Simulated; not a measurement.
# Optical spectrum of C, level by level

Settings are changed, step by step, from a base run on C.

Calculated with an electronic-structure code; DFT, PBE, plane-wave PAW, default files, scalar-relativistic, independent-particle optical response without local fields.

## (1) The starting structure

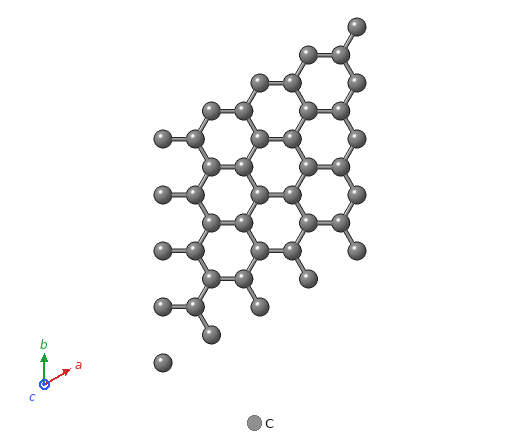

Start, viewed from above; carbon grey. 4×4×1 cells are drawn. Bonds to atoms that aren't drawn are left out. Some periodic images of atoms are drawn too.

The cell holds 2 atoms: 2 C. Its edges and angles: a = 2.470 Å, b = 2.470 Å, c = 23.868 Å, α = 90.0°, β = 90.0°, γ = 60.0°. It derives from C. One layer cut from layered C. Vacuum lies along c. The height across the vacuum is the one that the program set for its solve, not the one typed.

As a file:

```cif
data_structure
_symmetry_space_group_name_H-M 'P 1'
_symmetry_Int_Tables_number 1
_cell_length_a 2.4700
_cell_length_b 2.4700
_cell_length_c 23.8679
_cell_angle_alpha 90.000
_cell_angle_beta 90.000
_cell_angle_gamma 60.000
_cell_volume 126.11
loop_
_atom_site_label
_atom_site_type_symbol
_atom_site_fract_x
_atom_site_fract_y
_atom_site_fract_z
_atom_site_occupancy
C1 C 0.00000 0.00000 0.33518 1
C2 C 0.66667 0.66667 0.33660 1
```

## (2) Relaxation

The structure was built or cut out here, so it is relaxed before any spectrum is computed.

This step: DFT, PBE, plane-wave PAW, default files, scalar-relativistic, relaxation.

Contents of input.yaml:

```yaml
crystal:
  lattice:
    - [2.47, 0.0, 0.0]
    - [1.235, 2.13908275, 0.0]
    - [0.0, 0.0, 16.03395]
  atoms:
    - { symbol: C, position: [0.0, 0.0, 0.49894131] }
    - { symbol: C, position: [0.66666667, 0.66666667, 0.50105869] }
  periodic: [true, true, false]
kpoints:
  mp_grid: { grid: [12, 12, 1] }
scf:
  occupations: { method: fermi_dirac, width: 0.05 }
hamiltonian:
  xc: pbe
  pseudopotentials: { kind: paw }
output:
  forces: true
  stress: true
relax:
  f_tol: 0.02
  max_steps: 50
  cell: {}
```

On the command line:

```
dft run input.yaml --threads 4 --pin off --max-ram 8192MiB --backend cpu --events-out ev --progress --plain --runs-dir out
```

Numbers of over 12 decimals in the logs are rounded to 6 here.

The program printed:

```text
[...]
--- Relaxed structure (4 steps of the walk, 4 accepted, 1 SCFs on fresh bases) ---
  F+E_penalty+E_count = -501.88001051 eV   max|allowed force component| = 5.058e-5 eV/Å   (the final SCF, on the basis selected at the relaxed cell)
  cell:  # Å, volume = 125.7636 Å³
    - [2.466636, 0.0, 0]
    - [1.233318, 2.136169, 0]
    - [0, 0, 23.867900]
  atoms:
    - { symbol: C, position: [-5.887047529665824e-17, -1.5034270262995767e-17, 0.335889] }
    - { symbol: C, position: [0.666667, 0.666667, 0.335889] }
[key lines of the parts left out:]
SCF converged after 4 iterations
Free energy (F): -501.880011 eV
Fermi energy:    -4.246901 eV
P = ½ c Tr σ = -0.0022 N/m
```

It took 2.3 s on 4 threads of Arm Neoverse V1, shared host; peak memory 0.34 GiB.

With the open boundary the program solves in a cell lengthened to 23.9 Å along the normal; volumes below are of that cell.

The steps of the relaxation:

| step | energy less that of the first step (eV) | largest force component (eV/Å) | volume (Å³) |
| --- | --- | --- | --- |
| 1 | 0.0000 | 0.5703 | 126.11 |
| 2 | -0.0088 | 0.1855 | 126.03 |
| 3 | -0.0101 | 0.0093 | 125.57 |
| 4 | -0.0101 | 0.0000 | 125.76 |
| 5* | -0.0099 | 0.0001 | 125.76 |

Relaxation steps marked * repeat the geometry before them on a plane-wave basis chosen anew for their cell, so energy and pressure can jump there.

The run keeps the 12 symmetry operations that it works with, so distortions that break them were not tested.

| cell as run | before | after | change |
| --- | --- | --- | --- |
| a (Å) | 2.470 | 2.467 | -0.1 % |
| b (Å) | 2.470 | 2.467 | -0.1 % |

The atoms that moved most (Å, along periodic axes as changes of fractional coordinates times the final cell, across vacuum about the mean position):

| atom | dx | dy | dz | length |
| --- | --- | --- | --- | --- |
| C1 | 0.000 | 0.000 | 0.017 | 0.017 |
| C2 | 0.000 | 0.000 | -0.017 | 0.017 |

Final coordinates:

```cif
data_structure
_symmetry_space_group_name_H-M 'P 1'
_symmetry_Int_Tables_number 1
_cell_length_a 2.4666
_cell_length_b 2.4666
_cell_length_c 23.8679
_cell_angle_alpha 90.000
_cell_angle_beta 90.000
_cell_angle_gamma 60.000
_cell_volume 125.76
loop_
_atom_site_label
_atom_site_type_symbol
_atom_site_fract_x
_atom_site_fract_y
_atom_site_fract_z
_atom_site_occupancy
C1 C 0.00000 0.00000 0.33589 1
C2 C 0.66667 0.66667 0.33589 1
```

The relaxation ends with a largest force component of 5.1e-5 eV/Å.

## (3) Spectrum

The spectrum is a sum over vertical transitions between filled and empty bands at the fixed density, so many empty bands are needed.

This step: DFT, PBE, plane-wave PAW, default files, scalar-relativistic, independent-particle optical response without local fields.

Contents of input.yaml:

```yaml
crystal:
  lattice:
    - [2.4666357225, 0.0, 0.0]
    - [1.2333178612, 2.1361691975, 0.0]
    - [0.0, 0.0, 15.0]
  atoms:
    - { symbol: C, position: [0.0, 0.0, 0.5000001005] }
    - { symbol: C, position: [0.6666666667, 0.6666666667, 0.4999998995] }
kpoints:
  mp_grid: { grid: [16, 16, 1] }
scf:
  occupations: { method: fermi_dirac, width: 0.1 }
hamiltonian:
  xc: pbe
  pseudopotentials: { kind: paw }
output:
  optics:
    e_range: [0, 10]
    de: 0.05
    sigma: 0.05
    drude_damping: 0.03
    nscf_kmesh: { grid: [30, 30, 1] }
    bands: { spectra_wanted_up_to: 10 }
```

The program printed:

```text
[...]
Crystal: 2 atoms, lattice volume = 79.037 Å³
Basis set: ecut = 420 eV, 1485 PW (Γ)
Bands: 8, of which v1, the nominal top of the filled ones, is band 4 counted from 1 (3 counted from 0)
[...]
k-points: 30 of 256
[...]
SCF 1 converged in 7 iterations: F = -501.886421 eV  dr2 = 2.15e-12
[...]
SCF converged after 7 iterations
Free energy (F): -501.886421 eV
[...]
Fermi energy:    -1.735433 eV
[...]
(head of the table of spectra)
# intraband_term = drude
# n_periodic_directions = 2
# eps1_interband_at_0(xx yy zz xy xz yz) = 20.382797 20.382797 1.342856 -0.000000 0.000000 -0.000000
# eps1_interband_at_0_completed(xx yy zz) = 20.399457 20.399457 1.394824
# k_sum = mesh_cells
# eps2_relative_error = 0.0016
# drude_weight_relative_error = 0.0013
# eps1_interband_at_0_relative_error = 0.0037
# f_sum_interband_n_eff(xx yy zz) = 6.184920 6.184920 3.987575
# f_sum_interband_n_eff_momentum_only(xx yy zz) = 6.988158 6.988158 5.204462
# fermi_ev = -1.731935
# fermi_mp_grid = 30 30 1
# fermi_mp_shift = 0 0 0
# occupation_method = fermi_dirac
# smearing_width_ev = 1e-1
# drude_damping_ev = 3e-2
# drude_plasma_energy_squared_ev2(xx yy zz xy xz yz) = 0.533666 0.533666 0.000000 -0.000000 0.000000 0.000000
# drude_plasma_energy_ev(xx yy zz) = 0.730524 0.730524 0.000000
# f_sum_intraband_n_eff(xx yy zz) = 0.030591 0.030591 0.000000
# f_sum_n_eff(xx yy zz) = 6.215510 6.215510 3.987575 of n_electrons = 8.000000
```

Run time: 8.8 s. Hardware: 4 threads; peak memory 0.88 GiB; 33 s of CPU time.

Read-outs, printed or worked out from the files:

| Property | Result |
| --- | --- |
| strongest absorbance peak | 4.042 eV |
| peak absorbance | 13.88 % |
| bands summed | 17 |
| spectra valid up to | 15.88 eV |
| program's estimate of the k-sum error in Im epsilon | 0.16 % |
| electrons in the f-sum | 6.216 |

The absorbance of the free sheet, E ∥ x or y has structure finer than the step of the table below, so its rows give means over 0.5 eV, whole bins alone (the curve runs from 0.3 to 10 eV). Peaks (eV: height): 4.05: 13.8.

Table of absorbance of the free sheet, E ∥ x or y by photon energy; means over each step:

| photon energy (eV) | absorbance of the free sheet, E ∥ x or y (%) |
| --- | --- |
| 1.0 | 2.35 |
| 1.5 | 2.56 |
| 2.0 | 2.86 |
| 2.5 | 3.33 |
| 3.0 | 4.12 |
| 3.5 | 5.70 |
| 4.0 | 9.84 |
| 4.5 | 5.33 |
| 5.0 | 3.12 |
| 5.5 | 2.07 |
| 6.0 | 1.46 |
| 6.5 | 1.06 |
| 7.0 | 0.794 |
| 7.5 | 0.605 |
| 8.0 | 0.468 |
| 8.5 | 0.367 |
| 9.0 | 0.291 |
| 9.5 | 0.233 |

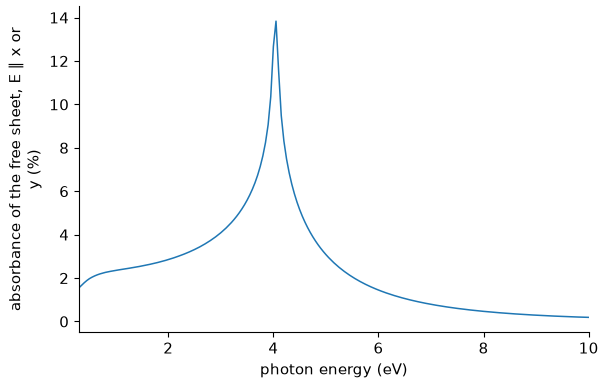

Absorbance of the free sheet, E ∥ x or y against photon energy.

## (4) Settings drawn wide

The geometry of step 3 again, with the occupations, the smearing width and the cutoff changed.

A run with unusual but legal settings.

input.yaml, as its differences from that of step 3:

```diff
@@ -11,3 +11,3 @@
 scf:
-  occupations: { method: fermi_dirac, width: 0.1 }
+  occupations: { method: cold, width: 0.025 }
 hamiltonian:
@@ -23 +23,3 @@
     bands: { spectra_wanted_up_to: 10 }
+basis:
+  ecutwfc: "800 eV"
```

The program printed:

```text
[...]
Crystal: 2 atoms, lattice volume = 79.037 Å³
Basis set: ecut = 800 eV, 4077 PW (Γ)
Bands: 8, of which v1, the nominal top of the filled ones, is band 4 counted from 1 (3 counted from 0)
[...]
k-points: 30 of 256
[...]
SCF 1 converged in 7 iterations: F = -501.893661 eV  dr2 = 1.89e-12
[...]
SCF converged after 7 iterations
[...]
Free energy (F): -501.893661 eV
[...]
Fermi energy:    -1.717233 eV
[...]
(head of the table of spectra)
# intraband_term = drude
# n_periodic_directions = 2
[...]
# eps1_interband_at_0_completed(xx yy zz) = 73.351644 73.351644 1.394797
# k_sum = mesh_cells
# eps2_relative_error = 0.0013
# drude_weight_relative_error = 0.5000
# eps1_interband_at_0_relative_error = 0.5000
# f_sum_interband_n_eff(xx yy zz) = 5.481367 5.481367 3.342705
# f_sum_interband_n_eff_momentum_only(xx yy zz) = 5.952441 5.952441 4.550602
# fermi_ev = -1.738351
# fermi_mp_grid = 30 30 1
# fermi_mp_shift = 0 0 0
# occupation_method = cold
# smearing_width_ev = 2.5e-2
# drude_damping_ev = 3e-2
[...]
# drude_plasma_energy_ev(xx yy zz) = 0.210583 0.210583 0.000000
# f_sum_intraband_n_eff(xx yy zz) = 0.002542 0.002542 0.000000
# f_sum_n_eff(xx yy zz) = 5.483909 5.483909 3.342705 of n_electrons = 8.000000
```

Run time: 18 s. Hardware: 4 threads; peak memory 1 GiB.

Read-outs, printed or worked out from the files:

| Quantity | Value |
| --- | --- |
| bands summed | 13 |
| spectra valid up to | 14.04 eV |
| program's estimate of the k-sum error in Im epsilon | 0.13 % |
| electrons in the f-sum | 5.484 |

The absorbance of the free sheet has structure finer than the step of the table below, so its rows give means over 1 eV, whole bins alone (the curve runs from 0.3 to 10 eV). Peaks (eV: height): base run 4.0: 13.8; settings drawn wide 4.0: 13.8.

The runs together. Absorbance of the free sheet against photon energy; means over each step:

| photon energy (eV) | base run (%) | settings drawn wide (%) |
| --- | --- | --- |
| 1 | 2.33 | 2.39 |
| 2 | 2.88 | 2.88 |
| 3 | 4.20 | 4.20 |
| 4 | 8.04 | 8.04 |
| 5 | 3.25 | 3.25 |
| 6 | 1.48 | 1.48 |
| 7 | 0.803 | 0.803 |
| 8 | 0.472 | 0.472 |
| 9 | 0.293 | 0.293 |

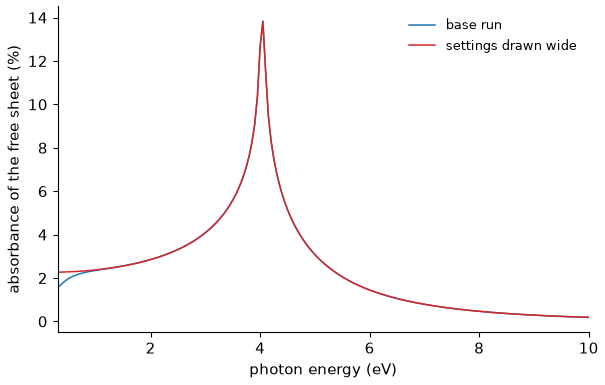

Absorbance of the free sheet against photon energy.

The strongest peak stays at 4.04 eV, at 2.1 times the base run's time.

## (5) Sum at the mesh points, 29×29×1

How good is the plain sum over mesh points?

input.yaml, the sections that differ from step 4:

```yaml
scf:
  occupations: { method: fermi_dirac, width: 0.1 }
output:
  optics:
    e_range: [0, 10]
    de: 0.05
    sigma: 0.05
    drude_damping: 0.03
    nscf_kmesh: { grid: [29, 29, 1] }
    kdotp_interpolation: "off"
    bands: { spectra_wanted_up_to: 10 }
# crystal, kpoints, hamiltonian: as in step 4
# basis: removed
```

The program printed:

```text
[...]
Crystal: 2 atoms, lattice volume = 79.037 Å³
Basis set: ecut = 420 eV, 1485 PW (Γ)
Bands: 8, of which v1, the nominal top of the filled ones, is band 4 counted from 1 (3 counted from 0)
[...]
k-points: 30 of 256
[...]
SCF 1 converged in 7 iterations: F = -501.886421 eV  dr2 = 2.15e-12
[...]
SCF converged after 7 iterations
Free energy (F): -501.886421 eV
[...]
Fermi energy:    -1.735433 eV
[...]
(head of the table of spectra)
# intraband_term = drude
# n_periodic_directions = 2
[...]
# eps1_interband_at_0_completed(xx yy zz) = 8.008166 8.008166 1.394697
# k_sum = mesh_points (output.optics.kdotp_interpolation: off)
# f_sum_interband_n_eff(xx yy zz) = 6.191348 6.191348 3.993689
# f_sum_interband_n_eff_momentum_only(xx yy zz) = 6.998487 6.998487 5.208374
# fermi_ev = -1.732922
# fermi_mp_grid = 29 29 1
# fermi_mp_shift = 0 0 0
# occupation_method = fermi_dirac
# smearing_width_ev = 1e-1
# intraband_participation_number = 6.672557 of 841 mesh points
# intraband_mesh_spread = 2.037647
# drude_damping_ev = 3e-2
[...]
# drude_plasma_energy_ev(xx yy zz) = 0.607169 0.607169 0.000000
# intraband_mesh_error_estimate(xx yy zz lowest highest) = -0.281182 -0.281182 none -0.281182 -0.281182
# f_sum_intraband_n_eff(xx yy zz) = 0.021132 0.021132 0.000000
# f_sum_n_eff(xx yy zz) = 6.212480 6.212480 3.993689 of n_electrons = 8.000000
```

The job ended after 4.1 s (4 threads; peak memory 0.36 GiB).

Read-outs, printed or worked out from the files:

```
bands summed           : 17
spectra valid up to    : 16.07 eV
electrons in the f-sum : 6.212
```

The sum runs over mesh points 0.10 Å⁻¹ apart with no interpolation, so peaks are partly noise of the mesh, and the Drude plasma energy, a sum over the Fermi surface, isn't converged.

The absorbance of the free sheet has structure finer than the step of the table below, so its rows give means over 0.5 eV, whole bins alone (the curve runs from 0.3 to 10 eV). Peaks (eV: height): base run 4.05: 13.8; sum at the mesh points, 29×29×1 0.60: 16.7, 1.60: 16.1, 2.80: 12.6, 3.60: 24.2, 4.00: 18.3, 4.15: 16.6, 4.40: 14.0.

The runs together. Absorbance of the free sheet against photon energy; means over each step:

| photon energy (eV) | base run (%) | sum at the mesh points, 29×29×1 (%) |
| --- | --- | --- |
| 1.0 | 2.35 | 0.0111 |
| 1.5 | 2.56 | 4.23 |
| 2.0 | 2.86 | 1.70 |
| 2.5 | 3.33 | 3.12 |
| 3.0 | 4.12 | 3.94 |
| 3.5 | 5.70 | 6.68 |
| 4.0 | 9.84 | 7.42 |
| 4.5 | 5.33 | 4.99 |
| 5.0 | 3.12 | 3.43 |
| 5.5 | 2.07 | 1.78 |
| 6.0 | 1.46 | 1.87 |
| 6.5 | 1.06 | 0.771 |
| 7.0 | 0.794 | 0.650 |
| 7.5 | 0.605 | 0.805 |
| 8.0 | 0.468 | 0.441 |
| 8.5 | 0.367 | 0.340 |
| 9.0 | 0.291 | 0.311 |
| 9.5 | 0.233 | 0.227 |

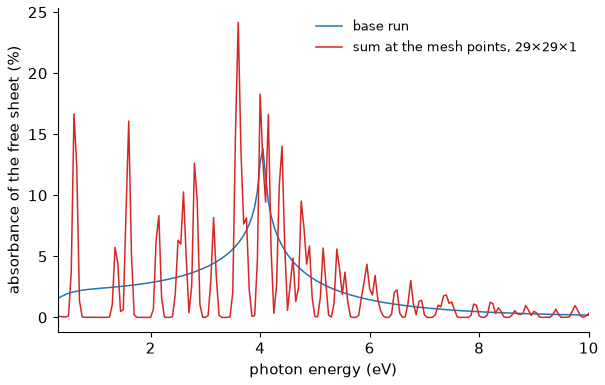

Absorbance of the free sheet against photon energy.

## (6) A changed input

In this try the input is made faulty on purpose, to show what that does.

input.yaml, the sections that differ from step 5:

```yaml
scf:
  occupations: { method: fermi_dirac, width: 0.1 }
  max_iter: 60
output:
  optics:
    e_range: [0, 10]
    de: 0.05
    sigma: 0.05
    drude_damping: 0.03
    nscf_kmesh: { grid: [30, 30, 1] }
    bands: { spectra_wanted_up_to: 10 }
    CSHIFT: 2000
# crystal, kpoints, hamiltonian: as in step 5
```

The program printed:

```text
Error: YAML parse error: error: line 25 column 5: unknown field `CSHIFT`, expected one of e_range, de, sigma, scheme, scissors, drude_damping, nscf_kmesh, kdotp_interpolation, bands, direct_gap_floor, off_mesh_gap_check, smearing_carriers
  --> <input>:25:5
   |
23 |     nscf_kmesh: { grid: [30, 30, 1] }
24 |     bands: { spectra_wanted_up_to: 10 }
25 |     CSHIFT: 2000
   |     ^ unknown field `CSHIFT`, expected one of e_range, de, sigma, scheme, scissors, drude_damping, nscf_kmesh, kdotp_interpolation, bands, direct_gap_floor, off_mesh_gap_check, smearing_carriers
```

Wall time 0.02 s (4 threads); peak memory 0.023 GiB.

The run ended with an error.

The program's message: “Error: YAML parse error: error: line 25 column 5: unknown field `CSHIFT`, expected one of e_range, de, sigma, scheme, scissors, drude_damping, nscf_kmesh, kdotp_interpolation, bands, direct_gap_floor, …”

The change that led to it: output.optics.CSHIFT = 2000.

The base run's input doesn't have this fault.

(Continued in part 2 of 2.)

[Logs are printed without paths, hosts, clocks, repeated set-up lines and the standing remarks that a program may print on its own settings, such as how far it seeks lower states.]

[Hosts, paths, dates, database ids (printed as entryN), source tags and the programs' standing remarks are cut or masked in the printed files.]
